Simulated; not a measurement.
```
CELL_PARAMETERS angstrom
5.47009 0.00000 0.00000
0.00000 5.47009 0.00000
0.00000 0.00000 5.47009
ATOMIC_POSITIONS crystal
Si 0.25000 0.25000 0.25000
Si 0.75000 0.75000 0.25000
Si 0.75000 0.25000 0.75000
Si 0.25000 0.75000 0.75000
Si 0.00000 0.00000 0.00000
Si 0.50000 0.50000 0.00000
Si 0.50000 0.00000 0.50000
Si 0.00000 0.50000 0.50000
```

Space group Fd-3m; a structure from a database of computed crystals, not necessarily the ambient phase.

Theory: DFT PBE, scalar-relativistic, plane waves, PAW.

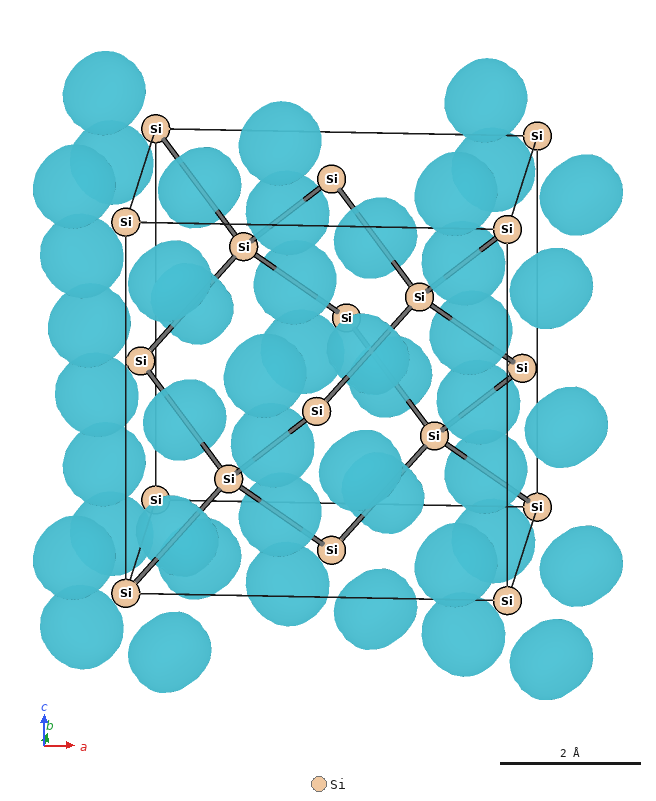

Si. Isosurface of the electron localisation function at 0.85 (cyan), seen at an oblique angle. Only the valence region is drawn (cores and ρ < 0.01 e/Å³ removed). Sticks mark near contacts.

In a PAW calculation such maps are meaningful between the atoms, not at the nuclei.

Where are the electrons localised?

The surface consists of 16 regions between bonded Si–Si atoms (shared pairs), counted in one cell of 8 atoms. Any copies at cell faces, edges or corners count once. Along the contacts the grid gives the following. Si–Si (2.37 Å): the ELF peaks at about 0.95 between the atoms: a shared electron pair.

Time and hardware: the PBE cell relaxation behind this (2 atoms in its input) took 4.1 s of wall time on 4 threads of Intel Xeon at 2.1 GHz (Emerald Rapids), with a peak memory of 0.32 GiB. The command was `dft run input.yaml --threads 4 --pin off --max-ram 8192MiB --backend cpu --events-out ev --progress --plain --runs-dir out`. The host was shared, and the program was a development build.
